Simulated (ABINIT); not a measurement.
# Quasiparticle gap of YOF (P4/nmm) in ABINIT, part 3 of 3

Aim: the G0W0 gap of YOF (P4/nmm) on LDA, step by step.

ABINIT 10.8.3; LDA and many-body steps on it, plane waves. Known limits of the many-body steps: not at the basis limit; no spin-orbit coupling; coarse k mesh.

So far. Step 3 (Bands along the symmetry lines): The gap is 4.823 eV, −0.033 eV from the run before at this level. Step 4 (Empty states on the mesh, 4×4×2 mesh, 106 bands): On this mesh the gap is 4.823 eV.

### 5. Screening, 4×4×2 mesh, 98 bands, screening to 130.6 eV

The RPA dielectric matrix is built and inverted for each q.

This step: RPA screening on LDA, plane waves, norm-conserving pseudopotentials.

run.abi reads:

```
acell 3*1.0 Angstrom
rprim 
  3.832268950000 0.000000000000 0.000000000000
  0.000000000000 3.832268950000 0.000000000000
  0.000000000000 0.000000000000 5.446658780000
ntypat 3
znucl 39 8 9
natom 6
typat 1 1 2 2 3 3
xred 
  0.500000000000 0.000000000000 0.711475520000
  0.000000000000 0.500000000000 0.288524480000
  0.000000000000 0.000000000000 0.500000000000
  0.500000000000 0.500000000000 0.500000000000
  0.500000000000 0.500000000000 0.000000000000
  0.000000000000 0.000000000000 0.000000000000
pp_dirpath "pseudos"
pseudos "Y.upf, O.upf, F.upf"
ecut 36
ngkpt 4 4 2
nshiftk 1
shiftk 0 0 0
kptopt 1
chksymbreak 0
istwfk *1
occopt 1
irdwfk 1
optdriver 3
nband 98
ecuteps 4.8
inclvkb 2
awtr 1
symchi 1
indata_prefix "in"
outdata_prefix "out"
tmpdata_prefix "tmp"
```

The run is started by

```console
$ OMP_NUM_THREADS=1 mpirun -n 4 abinit run.abi > log
```

Numbers of over 12 decimals in the logs are rounded to 6 here.

Log:

```text
.Version 10.8.3 of ABINIT. v10.8.2 released Aug 2026.

 Symmetries : space group P4/n m m (#129); Bravais tP (primitive tetrag.)
[... echo of the input left out ...]
== DATASET  1 ==================================================================
-   mpi_nproc: 4, omp_nthreads: 1 (-1 if OMP is not activated)

--- !DatasetInfo
iteration_state: {dtset: 1, }
dimensions: {natom: 6, nkpt: 12, mband: 98, nsppol: 1, nspinor: 1, nspden: 1, mpw: 5612, }
cutoff_energies: {ecut:  36.0, pawecutdg:  -1.0, }
electrons: {nelect:   4.80000000E+01, charge:   0.00000000E+00, occopt:   1.00000000E+00, tsmear:   1.00000000E-02, }

 SCREENING: Calculation of the susceptibility and dielectric matrices

 Based on a program developped by R.W. Godby, V. Olevano, G. Onida, and L. Reining.
 Incorporated in ABINIT by V. Olevano, G.-M. Rignanese, and M. Torrent.
.Using double precision arithmetic ; gwpc =  8

[... cell and pseudopotentials left out ...]
--------------------------------------------------------------------------------

 ==== K-mesh for the wavefunctions ====
 Number of points in the irreducible wedge :    12
[... list of points left out ...]
 Together with 16 symmetry operations and time-reversal symmetry
 yields    32 points in the full Brillouin Zone.

 ==== Q-mesh for the screening function ====
 Number of points in the irreducible wedge :    12
[... list of points left out ...]
 Together with 16 symmetry operations and time-reversal symmetry
 yields    32 points in the full Brillouin Zone.

 setmesh: FFT mesh size selected  =    30x   30x   40
          total number of points  =        36000

 vcoul_init : cutoff-mode = AUXILIARY_FUNCTION
 q-points for optical limit:   1
     1)      0.000010    0.000020    0.000030

- screening: taking advantage of time-reversal symmetry
- Maximum band index for partially occupied states nbvw = 24
- Remaining bands to be divided among processors   nbcw = 74
- Number of bands treated by each node ~18

 Number of electrons calculated from density =   48.0000; Expected =   48.0000
 average of density, n =  0.088921
 r_s =    1.3899
 omega_plasma =   28.7645 [eV]

 calculating chi0 at frequencies [eV] :
  1    0.000000E+00    0.000000E+00
  2    0.000000E+00    2.876450E+01

--------------------------------------------------------------------------------
  q-point number  1        q = ( 0.000000, 0.000000, 0.000000) [r.l.u.]
--------------------------------------------------------------------------------
[... chi0 elements left out ...]
 For q-point:  0.000010 0.000020 0.000030
  dielectric constant =   3.2729
  dielectric constant without local fields =   3.6177

  Average fulfillment of the sum rule on Im[epsilon] for q-point    1 :     52.61  [%]
[... wings left out ...]
  q-point number  2        q = ( 0.250000, 0.000000, 0.000000) [r.l.u.]
--------------------------------------------------------------------------------
[... chi0 elements left out ...]
  Average fulfillment of the sum rule on Im[epsilon] for q-point    2 :     64.71  [%]

 [... 10 further q-points ...]
```

Run time: 76 s. Hardware: 4 MPI ranks of Arm Neoverse V2, shared host; peak memory 1.7 GiB.

This step gave:

| Quantity | Value |
| --- | --- |
| ε∞ with local fields, on this mesh, along the program's q direction | 3.273 |
| the same without local fields | 3.618 |
| plasma frequency | 28.76 eV |
| plane waves in the screening matrix | 263 |

Local fields lower ε∞ by 10 %. On a Γ-centred mesh this coarse the value itself is usually too large, while a short band sum pulls it down.

### 6. Self-energy, 4×4×2 mesh, 98 bands, screening to 130.6 eV

The self-energy is evaluated for the states that the input lists, and the levels follow from it, in one-shot runs by the linearised quasiparticle equation.

This step: G0W0 on LDA, plane waves, norm-conserving pseudopotentials.

run.abi: that of step 5 with these lines changed.

```diff
@@ -27,8 +27,17 @@
 irdwfk 1
-optdriver 3
+optdriver 4
 nband 98
+gwcalctyp 0
+ecutsigx 36
+symsigma 1
+nkptgw 2
+kptgw 
+  0.2500000000 0.2500000000 0.5000000000
+  0.0000000000 0.0000000000 0.0000000000
+bdgw 
+  23 26
+  23 26
 ecuteps 4.8
-inclvkb 2
-awtr 1
-symchi 1
+irdscr 1
+ppmodel 1
 indata_prefix "in"
```

Log:

```text
.Version 10.8.3 of ABINIT. v10.8.2 released Aug 2026.

 Symmetries : space group P4/n m m (#129); Bravais tP (primitive tetrag.)
[... echo of the input left out ...]
== DATASET  1 ==================================================================
-   mpi_nproc: 4, omp_nthreads: 1 (-1 if OMP is not activated)

--- !DatasetInfo
iteration_state: {dtset: 1, }
dimensions: {natom: 6, nkpt: 12, mband: 98, nsppol: 1, nspinor: 1, nspden: 1, mpw: 5612, }
cutoff_energies: {ecut:  36.0, pawecutdg:  -1.0, }
electrons: {nelect:   4.80000000E+01, charge:   0.00000000E+00, occopt:   1.00000000E+00, tsmear:   1.00000000E-02, }

 SIGMA: Calculation of the GW corrections

 Based on a program developped by R.W. Godby, V. Olevano, G. Onida, and L. Reining.
 Incorporated in ABINIT by V. Olevano, G.-M. Rignanese, and M. Torrent.
.Using double precision arithmetic ; gwpc =  8

[... cell and pseudopotentials left out ...]
--------------------------------------------------------------------------------

 ==== K-mesh for the wavefunctions ====
 Number of points in the irreducible wedge :    12
[... list of points left out ...]
 Together with 16 symmetry operations and time-reversal symmetry
 yields    32 points in the full Brillouin Zone.

 ==== Q-mesh for screening function ====
 Number of points in the irreducible wedge :    12
[... list of points left out ...]
 Together with 16 symmetry operations and time-reversal symmetry
 yields    32 points in the full Brillouin Zone.

 vcoul_init : cutoff-mode = AUXILIARY_FUNCTION
 q-points for optical limit:   1
     1)      0.000010    0.000020    0.000030
 setmesh: FFT mesh size selected  =    40x   40x   60
          total number of points  =        96000

 Number of electrons calculated from density =   48.0000; Expected =   48.0000
 average of density, n =  0.088921
 r_s =    1.3899
 omega_plasma =   28.7645 [eV]

 === KS Band Gaps ===
  >>>> For spin  1
   Minimum direct gap =   5.0731 [eV], located at k-point      :   0.0000  0.0000  0.0000
   Fundamental gap    =   4.8227 [eV], Top of valence bands at :   0.2500  0.2500  0.5000
                                       Bottom of conduction at :   0.0000  0.0000  0.0000
 SIGMA fundamental parameters:
 PLASMON POLE MODEL  1
 number of plane-waves for SigmaX                 5511
 number of plane-waves for SigmaC and W            263
 number of plane-waves for wavefunctions          5511
 number of bands                                    98
 number of independent spin polarizations            1
 number of spinorial components                      1
 number of k-points in IBZ                          12
 number of q-points in IBZ                          12
 number of symmetry operations                      16
 number of k-points in BZ                           32
 number of q-points in BZ                           32
 number of frequencies for dSigma/dE                 9
 frequency step for dSigma/dE [eV]                0.25
 number of omega for Sigma on real axis              0
 max omega for Sigma on real axis  [eV]           0.00
 zcut for avoiding poles [eV]                     0.10

 EPSILON^-1 parameters (SCR file):
 dimension of the eps^-1 matrix on file            263
 dimension of the eps^-1 matrix used               263
 number of plane-waves for wavefunctions          5511
 number of bands                                    98
 number of q-points in IBZ                          12
 number of frequencies                               2
 number of real frequencies                          1
 number of imag frequencies                          1

 matrix elements of self-energy operator (all in [eV])

 Perturbative Calculation

--- !SelfEnergy_ee
iteration_state: {dtset: 1, }
kpoint     : [   0.250,    0.250,    0.500, ]
spin       : 1
KS_gap     :    5.391
QP_gap     :    7.707
Delta_QP_KS:    2.316
data: !SigmaeeData |
     Band     E0 <VxcDFT>   SigX SigC(E0)      Z dSigC/dE  Sig(E)    E-E0       E
       23   3.641 -18.933 -24.535   4.740   0.798  -0.254 -19.621  -0.688   2.953
       24   5.082 -19.753 -24.953   4.611   0.799  -0.252 -20.223  -0.470   4.612
       25  10.473 -12.622  -6.982  -3.484   0.856  -0.168 -10.775   1.846  12.319
       26  11.124 -13.739  -7.725  -3.590   0.849  -0.178 -11.680   2.058  13.183

--- !SelfEnergy_ee
iteration_state: {dtset: 1, }
kpoint     : [   0.000,    0.000,    0.000, ]
spin       : 1
KS_gap     :    5.073
QP_gap     :    6.910
Delta_QP_KS:    1.837
data: !SigmaeeData |
     Band     E0 <VxcDFT>   SigX SigC(E0)      Z dSigC/dE  Sig(E)    E-E0       E
       23   4.831 -19.284 -24.430   4.534   0.800  -0.251 -19.773  -0.489   4.342
       24   4.831 -19.284 -24.430   4.534   0.800  -0.251 -19.773  -0.489   4.342
       25   9.904 -10.716  -5.706  -3.454   0.866  -0.155  -9.369   1.348  11.252
       26  10.613 -13.462  -7.976  -3.272   0.848  -0.179 -11.585   1.877  12.490

== END DATASET(S) ==============================================================
================================================================================

 -outvars: echo values of variables after computation  --------
           etotal      0.0000000000E+00
            nband          98
             nkpt          12
          spgroup         129
 [... the other variables as echoed above ...]

 Calculation completed.
```

Run time: 13 s. Hardware: 4 MPI ranks; peak memory 1.3 GiB.

Numbers from this step:

* G0W0 gap on the points computed: 6.640 eV
* starting gap on the mesh: 4.823 eV
* k of the valence top: 0.25, 0.25, 0.5
* k of the conduction bottom: 0, 0, 0
* Z at the valence top: 0.799
* Z at the conduction bottom: 0.866
* least direct G0W0 gap on the computed points: 6.910 eV

The gap on the mesh goes from 4.82 eV to 6.64 eV, a correction of +1.82 eV. The start differs from the 4.86 eV found before because the two sample other k points.

Limits: finite bands, cutoff and mesh; no spin-orbit coupling; coarse k mesh. v1 is the top filled band, c1 the lowest empty one. The levels before and after the correction (eV, zero at the valence-band top of each column):

```
           conduction bottom  valence top
Kohn-Sham               4.82         0.00
     G0W0               6.64         0.00
```

```
                        level  energy (eV)
Kohn-Sham  (0.25 0.25 0.5) v2       -1.441
Kohn-Sham  (0.25 0.25 0.5) v1        0.000
Kohn-Sham  (0.25 0.25 0.5) c1        5.391
Kohn-Sham  (0.25 0.25 0.5) c2        6.043
Kohn-Sham             Γ v2-v1       -0.250
Kohn-Sham                Γ c1        4.823
Kohn-Sham                Γ c2        5.531
     G0W0  (0.25 0.25 0.5) v2       -1.659
     G0W0  (0.25 0.25 0.5) v1        0.000
     G0W0  (0.25 0.25 0.5) c1        7.707
     G0W0  (0.25 0.25 0.5) c2        8.571
     G0W0             Γ v2-v1       -0.270
     G0W0                Γ c1        6.640
     G0W0                Γ c2        7.878
```

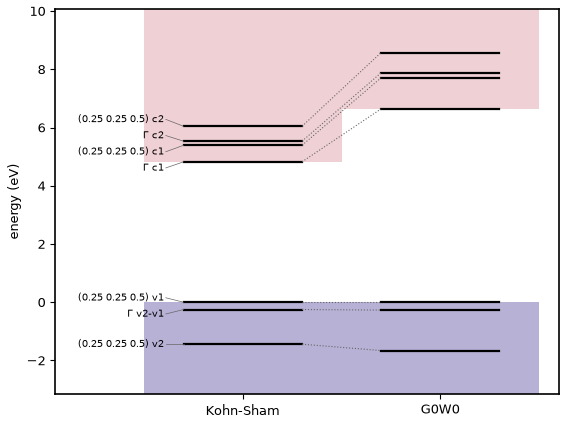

Levels before and after the correction. Shaded: valence and conduction bands.

### 7. Where the time went

Times are wall times on 4 MPI ranks of Arm Neoverse V2, shared host, good to a factor of about two.

```
                          step  time  share  memory (GiB)
                  ground state  55 s   22 %          0.39
bands along the symmetry lines  66 s   26 %          0.47
      empty states on the mesh  44 s   17 %           0.4
                     screening  76 s   30 %           1.7
                   self-energy  13 s    5 %           1.3
```

### 8. Summary of results

```yaml
lda_gap: 4.82 eV, indirect
g0w0_gap_on_the_mesh: 6.64 eV
gw_settings: 4×4×2 mesh, 98 bands, screening to 130.6 eV, Godby-Needs plasmon pole
known_limits: not at the basis limit; no spin-orbit coupling; coarse k mesh
```

G0W0 moves the gap on the mesh from 4.82 eV to 6.64 eV (+1.82 eV), with Z of 0.80 and 0.87 at the edges. Local fields lower the RPA ε∞ on this mesh from 3.62 to 3.27; a Γ-centred mesh this coarse tends to raise both, most where the direct gap is narrow, while a short band sum lowers them. Only 2 of the mesh's irreducible points were corrected, so a valley elsewhere could overtake. Bands and cutoff are finite, so the gap is not at the basis limit. The miss can reach some tenths of an eV and take either sign; the mesh is an error of its own. In the G0W0 run levels were corrected at 2 k points alone, so a gap called «on the mesh» is the least over those, and an edge elsewhere would be missed. The 4×4×2 mesh is coarse for this cell, which bears on the long-range parts of exchange and screening. The many-body steps are scalar-relativistic: spin-orbit coupling is not in them.

[Paths, hosts, dates, memory and timing lines, banners, echoed tables and standing remarks are left out of the program output.]

[Logs are printed without paths, hosts, clocks, repeated set-up lines and the standing remarks that a program may print on its own settings, such as how far it seeks lower states.]

[Runs of the session that timed out or met a known fault of the program may be left out.]

[Hosts, paths, dates, database ids (printed as entryN), source tags and the programs' standing remarks are cut or masked in the printed files.]

[G0W0 gaps are taken among the corrected bands and points alone; a level outside them can change the order at an edge.]

[Where the unnamed code stands beside ABINIT at settings called matched, ABINIT's density can come from a denser mesh and the files from another edition; pairs whose starting gaps differed by over 0.03 eV were left out, so agreement reads better than it is.]
